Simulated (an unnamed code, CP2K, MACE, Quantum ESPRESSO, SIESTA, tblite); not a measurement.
# How stiff is I-43d (COD entry) Si3N4, size series (28 atoms)? Programs compared

Aim: pressure against volume for I-43d (COD entry) Si3N4, size series (28 atoms), with plane waves as the reference.

Results are calculated, not measured.

### 1. The cell

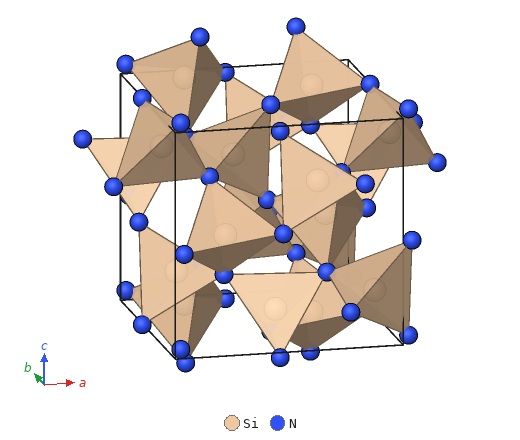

The cell (silicon light orange, nitrogen blue). Bonds to atoms that aren't drawn are left out. Some periodic images of atoms are drawn too.

The cell holds 28 atoms (12 Si and 16 N), with edges of 6.47, 6.47 and 6.47 Å. Recipe: I-43d (COD entry) Si3N4 (cell 6.475, 6.475, 6.475, 90, 90, 90), 1 x 1 x 1 conventional cells; every coordinate displaced by a Gaussian of 0.03 Å. Then the atoms were relaxed with MACE MPA-0 medium in the fixed cell.

Bonds by pair of elements; cutoffs follow the first minimum of g(r), held within bounds set by covalent radii, and pairs that aren't listed don't count as bonded:

```csv
pair A-B,cutoff (Å),bonds,mean length (Å),spread (Å),shortest (Å),B about A,A about B
N-Si,2.17,48,1.75,0.001,1.75,3,4
```

### 2. The reference input

Quantum ESPRESSO 7.5: Kohn-Sham DFT, PBE, SSSP efficiency 1.3.0 pseudopotentials, plane waves. Its input, pw.in, for the unchanged cell:

```
&control
  calculation = 'scf'
  pseudo_dir = './pseudo'
  outdir = './tmp'
  disk_io = 'none'
  tprnfor = .true.
  tstress = .true.
/
&system
  ibrav = 0
  nat = 28
  ntyp = 2
  ecutwfc = 60
  ecutrho = 480
  nosym = .true.
  occupations = 'smearing'
  smearing = 'fd'
  degauss = 0.003675
/
&electrons
  conv_thr = 1.4e-07
  electron_maxstep = 100
  mixing_beta = 0.4
  mixing_mode = 'plain'
  diagonalization = 'david'
/
ATOMIC_SPECIES
Si 28.085 Si.upf
N 14.007 N.upf
CELL_PARAMETERS angstrom
6.47470 0.00000 0.00000
0.00000 6.47470 0.00000
0.00000 0.00000 6.47470
ATOMIC_POSITIONS crystal
Si 0.37468 0.50027 0.75096
Si 0.12465 0.50046 0.25060
Si 0.62458 0.00055 0.75052
Si 0.87471 0.00026 0.25083
[... 22 atom lines left out ...]
N 0.53156 0.46877 0.96891
N 0.96821 0.53247 0.46894
K_POINTS gamma
```

```console
$ OMP_NUM_THREADS=1 pw.x -in pw.in > output.txt
```

It took 45 s on 1 MPI rank of Arm Neoverse V2, shared host; peak memory 0.69 GiB.

It converged with an r.m.s. force component of 0.19 eV/Å and a pressure of 3.5 GPa.

### 3. The levels

Every level solves the same cells as single points. CPU time is summed over a level's finished runs, on a host shared with the other runs, so it is rough; the force column is the median over cells of the r.m.s. difference of force components from the reference.

| level | basis or training data | k-points | runs finished | CPU time | peak memory (GiB) | force difference (meV/Å) |
| --- | --- | --- | --- | --- | --- | --- |
| QE, PBE | plane waves, SSSP efficiency, 60/480 Ry | Γ | 8 of 8 | 5.6 min | 0.72 | reference |
| CP2K double zeta, PBE | DZVP-MOLOPT-SR, GTH-PBE potentials, 600 Ry | Γ | 8 of 8 | - | - | 3.7 |
| SIESTA DZP, PBE | DZP orbitals, shift 0.01 Ry, mesh 500 Ry | Γ | 8 of 8 | - | - | 5.0 |
| CP2K double zeta, LDA | DZVP-MOLOPT-SR, GTH-PADE potentials, 600 Ry | Γ | 8 of 8 | - | - | 40 |
| CP2K double zeta, RPBE | DZVP-MOLOPT-SR, GTH-PBE potentials, 600 Ry | Γ | 8 of 8 | - | - | 4.7 |
| tblite GFN1-xTB | tight binding with its own dispersion term | Γ | 8 of 8 | - | - | 48 |
| MACE MP-0b3 medium | trained on PBE(+U) plane-wave data | - | 8 of 8 | - | - | 228 |
| MACE MPA-0 medium | trained on PBE(+U) plane-wave data | - | 8 of 8 | - | - | 185 |

The reference's own r.m.s. force component runs from 128 to 236 meV/Å over these cells. MACE MPA-0 medium relaxed the atoms, so in the cells that it relaxed its own forces are small, and its entry isn't an independent test there.

### 4. Pressure against volume

The cell is scaled evenly with fractional positions held. The unchanged volume is 9.694 Å³ an atom. Pressures in GPa:

```csv
level,-6 %,-3 %,0,+3 %,+6 %
"QE, PBE",22.71,12.40,3.45,-4.22,-10.84
"CP2K double zeta, PBE",22.74,12.67,3.96,-3.57,-10.07
"SIESTA DZP, PBE",25.61,15.41,6.75,-0.85,-7.59
"CP2K double zeta, LDA",11.66,2.23,-5.89,-12.89,-18.92
"CP2K double zeta, RPBE",23.61,13.57,4.89,-2.63,-9.12
tblite GFN1-xTB,39.99,28.75,19.14,10.88,3.78
MACE MP-0b3 medium,20.33,10.60,2.33,-4.67,-10.53
MACE MPA-0 medium,21.45,10.60,1.48,-6.12,-12.46
```

Energy less that of the unchanged cell at the same level, in meV an atom:

```csv
level,-6 %,-3 %,+3 %,+6 %
"QE, PBE",46.78,14.65,0.36,13.65
"CP2K double zeta, PBE",46.80,14.90,-0.06,12.46
"SIESTA DZP, PBE",56.90,19.89,-5.18,2.64
"CP2K double zeta, LDA",8.89,-3.50,17.26,46.27
"CP2K double zeta, RPBE",50.07,16.56,-1.62,9.18
tblite GFN1-xTB,105.33,43.22,-27.05,-40.19
MACE MP-0b3 medium,39.37,11.53,2.31,16.26
MACE MPA-0 medium,39.52,10.71,4.42,21.45
```

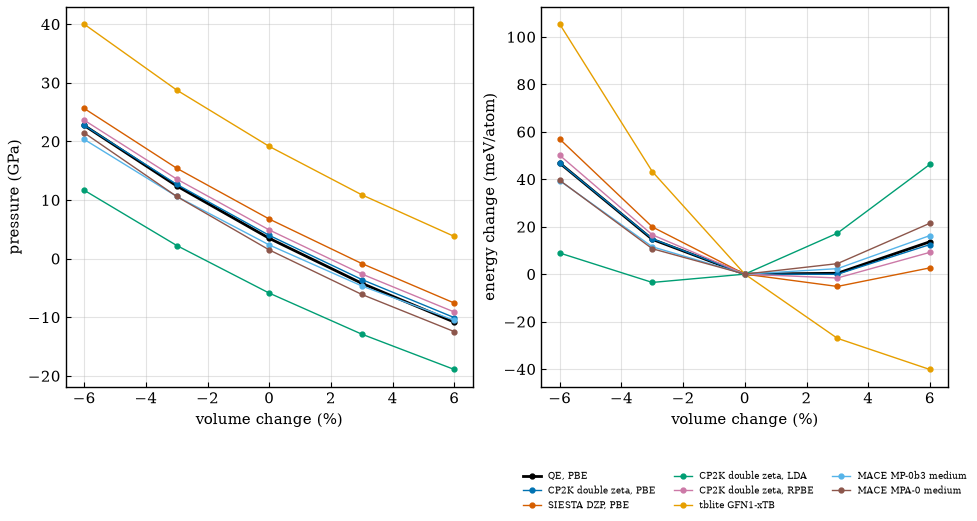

Pressure and energy against volume, by level.

### 5. Moduli

From the three volumes nearest the unchanged one: B from the slope of pressure against ln V and from the curvature of the energy, the pressure that the slope of the energy implies, and the volume change at which the printed pressure crosses zero (a dash if it doesn't within the range).

```csv
level,B from pressures (GPa),B from energies (GPa),printed pressure (GPa),pressure from energies (GPa),zero pressure at (%)
"QE, PBE",276.9,275.7,3.45,3.94,+1.3
"CP2K double zeta, PBE",270.6,272.5,3.96,4.12,+1.6
"SIESTA DZP, PBE",271.0,270.1,6.75,6.91,+2.7
"CP2K double zeta, LDA",252.1,252.6,-5.89,-5.72,-2.2
"CP2K double zeta, RPBE",270.0,274.2,4.89,5.01,+1.9
tblite GFN1-xTB,297.8,297.0,19.14,19.36,-
MACE MP-0b3 medium,254.5,254.1,2.33,2.54,+1.0
MACE MPA-0 medium,278.6,277.8,1.48,1.73,+0.6
```

As a check by hand on the reference: from -3 to +3 % the pressure falls by 16.61 GPa while ln V grows by 0.0600, a ratio of 276.8 GPa.

### 6. Stiffness

From ±1 % strain along x and a shear of 2 % (engineering, one-sided) in xy, in the cell's Cartesian axes, in GPa:

```csv
level,C11,C12,C13,C66
"QE, PBE",480,172,172,248
"CP2K double zeta, PBE",473,168,168,248
"SIESTA DZP, PBE",470,170,170,244
"CP2K double zeta, LDA",450,152,152,242
"CP2K double zeta, RPBE",474,167,167,248
tblite GFN1-xTB,472,208,208,209
MACE MP-0b3 medium,427,167,167,232
MACE MPA-0 medium,470,180,181,260
```

Gap between the highest filled and the lowest empty level on the runs' k-points, in eV:

```csv
level,-6 %,-3 %,0,+3 %,+6 %
"QE, PBE",4.82,4.76,4.70,4.38,4.02
"CP2K double zeta, PBE",4.83,4.76,4.67,4.47,4.28
"SIESTA DZP, PBE",4.69,4.63,4.56,4.50,4.22
"CP2K double zeta, LDA",4.63,4.56,4.50,4.35,4.16
"CP2K double zeta, RPBE",4.92,4.85,4.74,4.54,4.34
```

### 7. Findings

The plane-wave reference (PBE) gives a bulk modulus of 276.9 GPa from its pressures, at a volume where its pressure is 3.45 GPa; that pressure crosses zero at +1.3 %. Other programs at PBE: CP2K double zeta, PBE 270.6 GPa (-2 %) and SIESTA DZP, PBE 271.0 GPa (-2 %); their pressures lie +0.51 to +3.29 GPa from the reference's. Other functionals: CP2K double zeta, LDA 252.1 GPa (-9 %) and CP2K double zeta, RPBE 270.0 GPa (-2 %); their pressures lie -9.35 to +1.43 GPa from the reference's.

Learned potentials: MACE MP-0b3 medium 254.5 GPa (-8 %) and MACE MPA-0 medium 278.6 GPa (+1 %); their pressures lie -1.98 to -1.13 GPa from the reference's. Tight binding: tblite GFN1-xTB 297.8 GPa (+8 %); its pressure lies +15.68 GPa from the reference's. The moduli are read at one volume but at unlike pressures, and a cell under tension is as a rule softer than one under compression. All slopes lie within 9 % of the reference's, while the pressures at one volume spread over 25.0 GPa, so the levels would settle at unlike volumes. Moduli from the energies run from 253 to 297 GPa, within 10 % of those from pressures. C11 is 480 GPa in the reference, and the other levels lie -11 to -1 % from it. The reference's gap falls as the cell grows, from 4.82 eV at -6 % to 4.02 eV at +6 %.

Caveats: Atoms are held in fractional coordinates, so these moduli are upper bounds to relaxed ones. Three points at finite strain give rough moduli, at the given volume rather than at zero pressure. Pressures at a fixed plane-wave cutoff or in a small atom-centred basis hold some basis error. The reference samples only Γ, in a cell whose shortest periodic width is 6 Å. The reference isn't exact: its cutoffs and mesh weren't converged further here. SIESTA's automatically made basis is far from complete, and its potentials were converted by us (checked for H, C, O, Si, Ge and Ca alone). The learned potentials mimic data converged in k, so the sampling error of the reference's coarse mesh counts against them here, while programs on the same mesh share it. Where levels are smeared, the DFT runs use Fermi–Dirac occupations at 580 K (0.05 eV), and energies are free energies.

[Logs are printed without paths, hosts, clocks, repeated set-up lines and the standing remarks that a program may print on its own settings, such as how far it seeks lower states.]

[Hosts, paths, dates, database ids (printed as entryN), source tags and the programs' standing remarks are cut or masked in the printed files.]
